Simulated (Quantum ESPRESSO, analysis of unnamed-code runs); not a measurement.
# Vibrations at H_i in LiCl (Fm-3m) from displaced atoms (Quantum ESPRESSO)

Aim: the highest vibrational modes at H_i in LiCl (Fm-3m), charge +1, from forces under small displacements. Model: a cell of 54 host atoms with 1 H put in.

Program: Quantum ESPRESSO 7.5. Level of theory: Quantum ESPRESSO plane-wave DFT, PBE, GBRV 1.5 PBE potentials; relaxation and finite-displacement force constants of a defect supercell. Results are calculated unless marked as measured.

### Step 1. Set-up

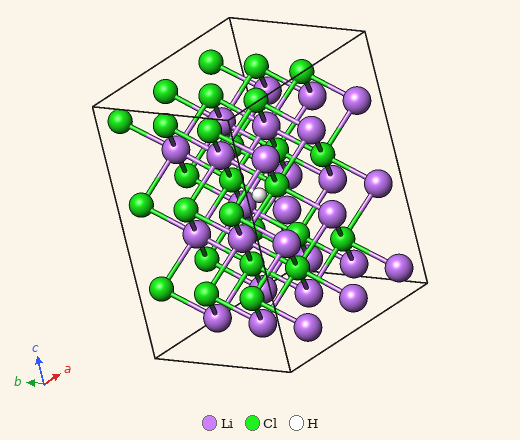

The starting structure, seen slightly off an axis (lithium purple, chlorine green, hydrogen white).

The cell holds 55 atoms: 27 Li, 27 Cl and 1 H. Its edges and angles: a = 10.921 Å, b = 10.921 Å, c = 10.921 Å, α = 60.0°, β = 60.0°, γ = 60.0°. It derives from LiCl. Nearest the centre at fractional (0.585, 0.415, 0.415): H55 at 0.03 Å, Li45 at 1.26 Å, Cl28 at 1.31 Å, Cl26 at 2.86 Å, Cl44 at 2.87 Å, Cl22 at 2.88 Å, Li47 at 2.88 Å, Li33 at 2.88 Å. The cell carries charge +1.

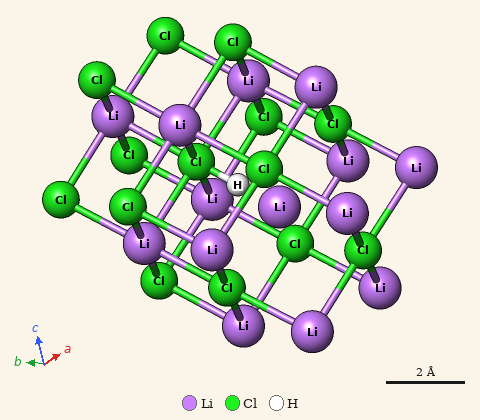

The atoms within 5 Å of the centre.

The host's cell was relaxed beforehand at this level; the supercell's shortest repeat is 10.9 Å, and it is sampled at the zone centre.

### Step 2. Relaxation

Harmonic modes want a structure without forces; the start is slightly displaced and has no symmetry.

pw.in

```
&CONTROL
  calculation = 'relax'
  prefix = 'pwscf'
  outdir = './tmp'
  pseudo_dir = './pseudo'
  tprnfor = .true.
  disk_io = 'low'
  nstep = 90
  forc_conv_thr = 0.00047
  etot_conv_thr = 0.0001
/
&SYSTEM
  ibrav = 0
  A = 10.92062641
  nat = 55
  ntyp = 3
  ecutwfc = 45
  ecutrho = 360
  nbnd = 143
  occupations = 'smearing'
  smearing = 'fd'
  degauss = 0.00073499
  tot_charge = 1
  nosym = .true.
/
&ELECTRONS
  conv_thr = 6d-08
  electron_maxstep = 100
  mixing_beta = 0.5
/
&IONS
  ion_dynamics = 'bfgs'
/
ATOMIC_SPECIES
Li     6.9400 li_pbe_v1.4.uspp.F.UPF
Cl    35.4500 cl_pbe_v1.4.uspp.F.UPF
H      1.0080 h_pbe_v1.4.uspp.F.UPF
CELL_PARAMETERS alat
   0.0000000000    0.7071067815    0.7071067815
   0.7071067815    0.0000000000    0.7071067815
   0.7071067815    0.7071067815    0.0000000000
ATOMIC_POSITIONS alat
Li     0.0000016897    0.0004103412   -0.0003765414
Cl     0.2344789902    0.2350777485    0.2343401868
Li     0.2357848706    0.2375431099   -0.0006760691
Cl     0.4705522692    0.4720773424    0.2361924618
Li     0.4715493125    0.4701264789   -0.0000401788
Cl     0.7080618135    0.7052604389    0.2350737035
Li     0.2330908406   -0.0017712414    0.2331725498
Cl     0.4710816121    0.2339613625    0.4717771155
Li     0.4716198261    0.2354455020    0.2322453713
Cl     0.7063668612    0.4713379026    0.4715601563
Li     0.7050050672    0.4707483041    0.2343582180
Cl     0.9416980656    0.7085639762    0.4702953337
Li     0.4713598509    0.0012147516    0.4706029180
Cl     0.7069533536    0.2358539883    0.7071943888
Li     0.7054241090    0.2358068427    0.4732709296
Cl     0.9406839652    0.4725849240    0.7072707199
Li     0.9419279519    0.4741521883    0.4724515210
Cl     1.1768640221    0.7072091331    0.7078988921
Li    -0.0002593012    0.2366402702    0.2356108958
Cl     0.2366187568    0.4733804002    0.4704764668
Li     0.2359812810    0.4707681460    0.2358770697
Cl     0.4697738528    0.7063110832    0.4711350365
Li     0.4726390159    0.7086797984    0.2338843321
Cl     0.7060153024    0.9436975946    0.4686678376
Li     0.2350660747    0.2355686323    0.4731310909
Cl     0.4723514501    0.4709550778    0.7066005250
Li     0.4710608657    0.4734971611    0.4708166084
Cl     0.7066896620    0.7075910794    0.7069408976
Li     0.7068358022    0.7055765573    0.4713886957
Cl     0.9421997621    0.9444107740    0.7080038296
Li     0.4713713586    0.2366203136    0.7066399545
Cl     0.7085519271    0.4713971045    0.9436103454
Li     0.7053336782    0.4718807025    0.7047879528
Cl     0.9400134209    0.7066885680    0.9415729486
Li     0.9430343763    0.7101900615    0.7059643701
Cl     1.1776542863    0.9430911741    0.9434862192
Li    -0.0002423021    0.4711216659    0.4723693873
Cl     0.2364163784    0.7056869786    0.7069980222
Li     0.2357507287    0.7056583967    0.4717614224
Cl     0.4702260770    0.9441442219    0.7073715272
Li     0.4715271877    0.9419972364    0.4712416048
Cl     0.7043627819    1.1769572605    0.7076051592
Li     0.2327785724    0.4725673781    0.7047084349
Cl     0.4724439373    0.7059454511    0.9438790233
Li     0.4715843887    0.7049958656    0.7088225468
Cl     0.7090870349    0.9427186558    0.9424328050
Li     0.7068871966    0.9414696239    0.7086157427
Cl     0.9420633541    1.1784409900    0.9417194117
Li     0.4705445798    0.4696495047    0.9445356865
Cl     0.7068951349    0.7084335208    1.1785296045
Li     0.7061529852    0.7066580638    0.9420395380
Cl     0.9428199742    0.9422935951    1.1780993458
Li     0.9409155041    0.9417008007    0.9450809688
Cl     1.1775893317    1.1770634545    1.1789746363
H      0.5885049006    0.7051096099    0.7068203668
K_POINTS gamma
```

On the command line:

```sh
$ OMP_NUM_THREADS=1 mpirun -n 4 pw.x -in pw.in > pw.out
```

The program printed:

```text
[shortened: banners, details of potentials and solvers, and blank lines are left out]
     gamma-point specific algorithms are used
     bravais-lattice index     =            0
     lattice parameter (alat)  =      20.6370  a.u.
     unit-cell volume          =    6214.7585 (a.u.)^3
     number of atoms/cell      =           55
     number of atomic types    =            3
     number of electrons       =       270.00
     number of Kohn-Sham states=          143
     kinetic-energy cutoff     =      45.0000  Ry
     charge density cutoff     =     360.0000  Ry
     scf convergence threshold =      6.0E-08
     mixing beta               =       0.5000
     number of iterations used =            8  plain     mixing
     energy convergence thresh.=      1.0E-04
     force convergence thresh. =      4.7E-04
     Exchange-correlation=  SLA  PW   PBX  PBC
                           (   1   4   3   4   0   0   0)
     nstep                     =           90
     crystal axes: (cart. coord. in units of alat)
               a(1) = (   0.000000   0.707107   0.707107 )
               a(2) = (   0.707107   0.000000   0.707107 )
               a(3) = (   0.707107   0.707107   0.000000 )
     PseudoPot. # 1 for Li read from file:
     li_pbe_v1.4.uspp.F.UPF
     Pseudo is Ultrasoft, Zval =  3.0
     PseudoPot. # 2 for Cl read from file:
     cl_pbe_v1.4.uspp.F.UPF
     Pseudo is Ultrasoft + core correction, Zval =  7.0
[...]
PseudoPot. # 3 for H  read from file:
     h_pbe_v1.4.uspp.F.UPF
     Pseudo is Ultrasoft, Zval =  1.0
     atomic species   valence    mass     pseudopotential
     Li                3.00     6.94000     Li( 1.00)
     Cl                7.00    35.45000     Cl( 1.00)
     H                 1.00     1.00800     H ( 1.00)
     No symmetry found
     site n.     atom                  positions (alat units)
         1        Li     tau(   1) = (   0.0000017   0.0004103  -0.0003765  )
         2        Cl     tau(   2) = (   0.2344790   0.2350777   0.2343402  )
         3        Li     tau(   3) = (   0.2357849   0.2375431  -0.0006761  )
         4        Cl     tau(   4) = (   0.4705523   0.4720773   0.2361925  )
[...]
number of k points=     1  Fermi-Dirac smearing, width (Ry)=  0.0007
                       cart. coord. in units 2pi/alat
        k(    1) = (   0.0000000   0.0000000   0.0000000), wk =   2.0000000
     Dense  grid:   358371 G-vectors     FFT dimensions: ( 125, 125, 125)
     Smooth grid:   126654 G-vectors     FFT dimensions: (  90,  90,  90)
     starting charge     258.8297, renormalised to     270.0000
     Self-consistent Calculation
     iteration #  1     ecut=    45.00 Ry     beta= 0.50
     total energy              =   -1297.88150029 Ry
     estimated scf accuracy    <       0.64805551 Ry
     iteration #  2     ecut=    45.00 Ry     beta= 0.50
     total energy              =   -1297.91932755 Ry
     estimated scf accuracy    <       0.10602986 Ry
     iteration #  3     ecut=    45.00 Ry     beta= 0.50
     total energy              =   -1297.92849714 Ry
     estimated scf accuracy    <       0.01263319 Ry
[...]
estimated scf accuracy    <       0.00003717 Ry
     iteration #  7     ecut=    45.00 Ry     beta= 0.50
     total energy              =   -1297.93419608 Ry
     estimated scf accuracy    <       0.00000493 Ry
     iteration #  8     ecut=    45.00 Ry     beta= 0.50
     total energy              =   -1297.93420075 Ry
     estimated scf accuracy    <       0.00000039 Ry
     iteration #  9     ecut=    45.00 Ry     beta= 0.50
     End of self-consistent calculation
          k = 0.0000 0.0000 0.0000 ( 15708 PWs)   bands (ev):
   -43.6274 -42.5174 -42.3834 -42.3756 -42.3145 -42.2902 -41.8056 -41.7638
   -41.7533 -41.7516 -41.7406 -41.7297 -41.7294 -41.7210 -41.7189 -41.7105
   -41.7103 -41.7016 -41.6905 -41.6840 -41.6749 -41.6690 -41.6689 -41.6585
   -41.6535 -41.6378 -41.6097 -16.0915 -11.6528 -11.4356 -11.4197 -11.3767
[...]
the Fermi energy is     2.3066 ev
!    total energy              =   -1297.93420093 Ry
     estimated scf accuracy    <       0.00000002 Ry
     smearing contrib. (-TS)   =       0.00000000 Ry
     internal energy E=F+TS    =   -1297.93420093 Ry
     The total energy is F=E-TS. E is the sum of the following terms:
     one-electron contribution =    -292.44490503 Ry
     hartree contribution      =     209.29928161 Ry
     xc contribution           =    -349.44382365 Ry
     ewald contribution        =    -865.34475385 Ry
     convergence has been achieved in   9 iterations
     Forces acting on atoms (cartesian axes, Ry/au):
     atom    1 type  1   force =    -0.00127664    0.00018531   -0.00026622
     atom    2 type  2   force =     0.00264840   -0.00008386    0.00045768
     atom    3 type  1   force =    -0.00514060   -0.00306236    0.00004472
     atom    4 type  2   force =     0.00019124   -0.00135621   -0.00026326
[...]
Total force =     0.256119     Total SCF correction =     0.000238
     BFGS Geometry Optimization
     Energy error            =      6.6E-02 Ry
     Gradient error          =      1.9E-01 Ry/Bohr
     number of scf cycles    =   1
     number of bfgs steps    =   0
     energy             new  =   -1297.9342009300 Ry
     new trust radius        =       0.1889284426 bohr
     new conv_thr            =       0.0000000600 Ry
ATOMIC_POSITIONS (alat)
Li              -0.0000601720        0.0004193209       -0.0003894414
Cl               0.2346073227        0.2350736847        0.2343623647
Li               0.2355357744        0.2373947181       -0.0006739020
Cl               0.4705615360        0.4720116249        0.2361797052
[...]
Self-consistent Calculation
[...]
k = 0.0000 0.0000 0.0000 ( 15708 PWs)   bands (ev):
[...]
the Fermi energy is     2.4608 ev
!    total energy              =   -1298.11945403 Ry
[...]
convergence has been achieved in   6 iterations
     Forces acting on atoms (cartesian axes, Ry/au):
[...]
Total force =     0.001533     Total SCF correction =     0.000038
[...]
number of scf cycles    =  80
     number of bfgs steps    =  79
     energy             old  =   -1298.1194466109 Ry
     energy             new  =   -1298.1194540331 Ry
     CASE: energy            _new < energy            _old
     new trust radius        =       0.0044908684 bohr
[...]
ATOMIC_POSITIONS (alat)
[...]
Self-consistent Calculation
     iteration #  1     ecut=    45.00 Ry     beta= 0.50
     total energy              =   -1298.11945710 Ry
     estimated scf accuracy    <       0.00000209 Ry
     iteration #  2     ecut=    45.00 Ry     beta= 0.50
     total energy              =   -1298.11945757 Ry
     estimated scf accuracy    <       0.00000021 Ry
     iteration #  3     ecut=    45.00 Ry     beta= 0.50
     total energy              =   -1298.11945768 Ry
     estimated scf accuracy    <       0.00000005 Ry
     iteration #  4     ecut=    45.00 Ry     beta= 0.50
     total energy              =   -1298.11945769 Ry
     estimated scf accuracy    <          8.3E-09 Ry
     iteration #  5     ecut=    45.00 Ry     beta= 0.50
     total energy              =   -1298.11945769 Ry
     estimated scf accuracy    <          8.0E-10 Ry
     iteration #  6     ecut=    45.00 Ry     beta= 0.50
     End of self-consistent calculation
          k = 0.0000 0.0000 0.0000 ( 15708 PWs)   bands (ev):
   -41.9901 -41.9880 -41.9438 -41.9419 -41.9416 -41.9342 -41.8863 -41.8614
   -41.8601 -41.8593 -41.8586 -41.8344 -41.8329 -41.8310 -41.8285 -41.8155
   -41.8151 -41.8066 -41.8053 -41.8040 -41.8033 -41.8029 -41.8021 -41.8017
   -41.8003 -41.7606 -41.7594 -12.8538 -11.9114 -11.6660 -11.3754 -11.3451
[...]
the Fermi energy is     2.4605 ev
!    total energy              =   -1298.11945769 Ry
     estimated scf accuracy    <          4.7E-11 Ry
     smearing contrib. (-TS)   =       0.00000000 Ry
     internal energy E=F+TS    =   -1298.11945769 Ry
     The total energy is F=E-TS. E is the sum of the following terms:
     one-electron contribution =    -294.64400224 Ry
     hartree contribution      =     210.63022445 Ry
     xc contribution           =    -349.51016815 Ry
     ewald contribution        =    -864.59551175 Ry
     convergence has been achieved in   6 iterations
     Forces acting on atoms (cartesian axes, Ry/au):
     atom    1 type  1   force =    -0.00000799    0.00008811    0.00006965
     atom    2 type  2   force =     0.00005428    0.00017662   -0.00002487
     atom    3 type  1   force =     0.00005311    0.00006003    0.00008187
     atom    4 type  2   force =    -0.00005399   -0.00014729    0.00013533
[...]
Total force =     0.001434     Total SCF correction =     0.000012
     Energy error            =      3.7E-06 Ry
     Gradient error          =      4.6E-04 Ry/Bohr
     bfgs converged in  81 scf cycles and  80 bfgs steps
     (criteria: energy <  1.0E-04 Ry, force <  4.7E-04 Ry/Bohr)
     End of BFGS Geometry Optimization
     Final energy             =   -1298.1194576905 Ry
Begin final coordinates
ATOMIC_POSITIONS (alat)
Li              -0.0011021165        0.0015795265       -0.0004814716
Cl               0.2350674618        0.2376589186        0.2373769035
Li               0.2349118220        0.2375552994       -0.0003715205
Cl               0.4712452594        0.4738402075        0.2365852640
[...]
End final coordinates
   JOB DONE.
```

Wall time 46 min (4 MPI ranks of Arm Neoverse V1, shared host); peak memory 1.9 GiB; 3.1 h of CPU time.

Relaxation path (22 of 81):

| step | energy less that of the first step (eV) |
| --- | --- |
| 0 | 0.0000 |
| 4 | -1.8049 |
| 8 | -2.0209 |
| 11 | -2.0532 |
| 15 | -2.0663 |
| 19 | -2.0845 |
| 23 | -2.1372 |
| 27 | -2.2062 |
| 30 | -2.2496 |
| 34 | -2.3100 |
| 38 | -2.3642 |
| 42 | -2.4296 |
| 46 | -2.4783 |
| 50 | -2.4960 |
| 53 | -2.5049 |
| 57 | -2.5122 |
| 61 | -2.5162 |
| 65 | -2.5176 |
| 69 | -2.5186 |
| 72 | -2.5195 |
| 76 | -2.5201 |
| 80 | -2.5205 |

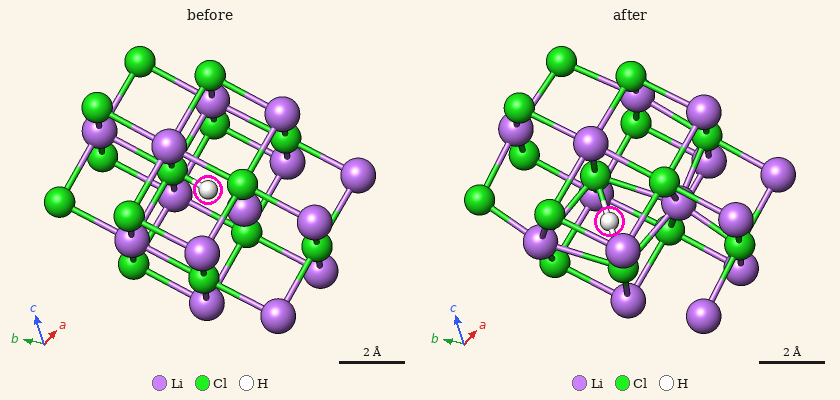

Before and after: the atoms that start within 5 Å of the centre. H55, which moves most, is ringed if it is among them.

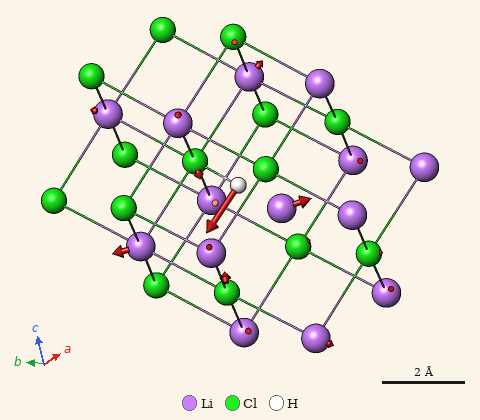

Displacements in the relaxation near the centre, scaled; the longest in the cell stands for 1.22 Å.

The atoms that moved most (Å):

| atom | dx | dy | dz | length |
| --- | --- | --- | --- | --- |
| H55 | 0.022 | -1.223 | 0.007 | 1.224 |
| Li45 | -0.312 | 0.337 | -0.027 | 0.460 |
| Li33 | 0.308 | -0.285 | 0.020 | 0.420 |
| Cl26 | 0.184 | 0.233 | 0.007 | 0.297 |
| Cl28 | -0.168 | -0.156 | 0.005 | 0.229 |
| Li47 | -0.034 | 0.219 | -0.018 | 0.222 |
| Li31 | 0.008 | -0.185 | 0.004 | 0.185 |
| Li35 | 0.170 | -0.036 | 0.012 | 0.174 |

First to last step the energy falls by 2.521 eV; the largest move, 1.22 Å, is that of H55.

### Step 3. Displaced atoms

Forces at +u and −u give one row of force constants by a central difference; the threshold is tighter, since small differences of forces are read.

5 atoms, the light atom and those nearest to it (Cl26, Cl28, Li33, Li45 and H55) are moved by ±0.015 Å along x, y and z, one at a time: 30 runs. The first:

pw.in

```
&CONTROL
  calculation = 'scf'
  prefix = 'pwscf'
  outdir = './tmp'
  pseudo_dir = './pseudo'
  tprnfor = .true.
  disk_io = 'low'
/
&SYSTEM
  ibrav = 0
  A = 10.92062641
  nat = 55
  ntyp = 3
  ecutwfc = 45
  ecutrho = 360
  nbnd = 143
  occupations = 'smearing'
  smearing = 'fd'
  degauss = 0.00073499
  tot_charge = 1
  nosym = .true.
/
&ELECTRONS
  conv_thr = 1d-09
  electron_maxstep = 100
  mixing_beta = 0.5
  startingpot = 'file'
  startingwfc = 'file'
/
ATOMIC_SPECIES
Li     6.9400 li_pbe_v1.4.uspp.F.UPF
Cl    35.4500 cl_pbe_v1.4.uspp.F.UPF
H      1.0080 h_pbe_v1.4.uspp.F.UPF
CELL_PARAMETERS alat
   0.0000000000    0.7071067815    0.7071067815
   0.7071067815    0.0000000000    0.7071067815
   0.7071067815    0.7071067815    0.0000000000
ATOMIC_POSITIONS alat
Li    -0.0011021165    0.0015795265   -0.0004814716
Cl     0.2350674618    0.2376589186    0.2373769035
[... 19 atom lines left out ...]
Cl     0.4687654777    0.7117140757    0.4709161481
[... 3 atom lines left out ...]
Cl     0.4905836046    0.4923037569    0.7072373029
[... 1 atom line left out ...]
Cl     0.6912813673    0.6933093338    0.7074165638
[... 15 atom lines left out ...]
Cl     0.4686950580    0.7119464550    0.9432762900
Li     0.4429736102    0.7358647338    0.7063734227
[... 9 atom lines left out ...]
H      0.5904789772    0.5930808861    0.7074633508
K_POINTS gamma
```

The program printed:

```text
[shortened: banners, details of potentials and solvers, and blank lines are left out]
[banner, memory and clock lines left out]
     gamma-point specific algorithms are used
     bravais-lattice index     =            0
     lattice parameter (alat)  =      20.6370  a.u.
     unit-cell volume          =    6214.7585 (a.u.)^3
     number of atoms/cell      =           55
     number of atomic types    =            3
     number of electrons       =       270.00
     number of Kohn-Sham states=          143
     kinetic-energy cutoff     =      45.0000  Ry
     charge density cutoff     =     360.0000  Ry
     scf convergence threshold =      1.0E-09
     mixing beta               =       0.5000
     number of iterations used =            8  plain     mixing
     Exchange-correlation=  SLA  PW   PBX  PBC
                           (   1   4   3   4   0   0   0)
     crystal axes: (cart. coord. in units of alat)
               a(1) = (   0.000000   0.707107   0.707107 )
[...]
The initial density is read from file :
     ./tmp/pwscf.save/charge-density
     Self-consistent Calculation
     iteration #  1     ecut=    45.00 Ry     beta= 0.50
     total energy              =   -1298.11560999 Ry
     estimated scf accuracy    <       0.01525314 Ry
     iteration #  2     ecut=    45.00 Ry     beta= 0.50
[...]
total energy              =   -1298.11940741 Ry
     estimated scf accuracy    <       0.00000002 Ry
     iteration # 10     ecut=    45.00 Ry     beta= 0.50
[...]
k = 0.0000 0.0000 0.0000 ( 15708 PWs)   bands (ev):
   -41.9908 -41.9833 -41.9495 -41.9392 -41.9389 -41.9375 -41.8865 -41.8633
[...]
the Fermi energy is     2.4602 ev
!    total energy              =   -1298.11940741 Ry
     estimated scf accuracy    <          8.9E-10 Ry
[...]
convergence has been achieved in  10 iterations
     Forces acting on atoms (cartesian axes, Ry/au):
     atom    1 type  1   force =    -0.00004537    0.00009762    0.00006948
[...]
Total force =     0.005219     Total SCF correction =     0.000106
```

Wall time 40 s (4 MPI ranks); peak memory 1.8 GiB; 2.7 min of CPU time.

Force on H55 when it is itself moved (eV/Å):

| move | Fx | Fy | Fz |
| --- | --- | --- | --- |
| −x | 0.0490 | -0.0013 | -0.0014 |
| +x | -0.0532 | -0.0057 | -0.0015 |
| −y | 0.0001 | 0.0475 | -0.0015 |
| +y | -0.0044 | -0.0544 | -0.0015 |
| −z | -0.0020 | -0.0034 | 0.0276 |
| +z | -0.0021 | -0.0034 | -0.0306 |

The 30 runs took 18 min together.

### Step 4. The modes

The force constants among the moved atoms are symmetrised, corrected on the diagonal by the sum over all atoms, weighted by the masses and diagonalised.

Frequencies (cm⁻¹): 69, 107, 113, 117, 121, 162, 164, 289, 291, 307, 332, 342, 730, 946, 998.

The highest, neighbours within 1.3 cm⁻¹ together:

| mode (cm⁻¹) | modes | mostly on | share |
| --- | --- | --- | --- |
| 998 | 1 | H55 | 0.96 |
| 946 | 1 | H55 | 0.98 |
| 730 | 1 | H55 | 0.98 |
| 342 | 1 | 2 Cl atoms | 0.92 |
| 332 | 1 | 2 Li atoms | 0.92 |
| 307 | 1 | 2 Li atoms | 1.00 |
| 291 | 1 | 2 Li atoms | 0.97 |
| 289 | 1 | 2 Li atoms | 0.98 |

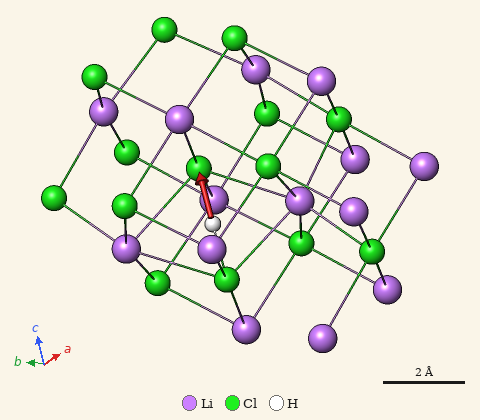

Displacements in the mode at 998 cm⁻¹; arrows are exaggerated.

With one mass changed (modes that lie mostly on that atom and can be followed):

| atom | new mass (u) | mode (cm⁻¹) | with the new mass (cm⁻¹) | old over new |
| --- | --- | --- | --- | --- |
| H55 | 2.014 | 998 | 721 | 1.384 |
| H55 | 2.014 | 946 | 676 | 1.398 |
| H55 | 2.014 | 730 | 522 | 1.400 |

### Step 5. Summary of results

```
atoms displaced      : 5
highest modes        : 998, 946, 730, 342 cm⁻¹
highest mode lies on : H55, share 0.96
```

**Reading.** The highest mode lies at 998 cm⁻¹, with a share of 0.96 on H55. In the relaxed cell the nearest neighbours of H55 are Cl28 at 1.55 Å, Cl26 at 1.56 Å and Li45 at 2.24 Å. A mass of 2.01 u on H55 moves the 998 cm⁻¹ mode to 721 cm⁻¹, a ratio of 1.384 against 1.414 for the atom alone on a fixed wall. The host's spectrum isn't part of this session; modes inside it are discrete here only because the other atoms are held. The runs told in this session's steps took 64 min of wall time together, on 4 MPI ranks. Limits: harmonic modes at zero temperature, one cell at the zone centre, and PBE's own bond lengths, which move frequencies by a few per cent; hydrogen in a bridge or a short hydrogen bond is strongly anharmonic, and modes on the outer displaced atoms depend on the cut.

[Logs are printed without paths, hosts, clocks, repeated set-up lines and the standing remarks that a program may print on its own settings, such as how far it seeks lower states.]

[Hosts, paths, dates, database ids (printed as entryN), source tags and the programs' standing remarks are cut or masked in the printed files.]
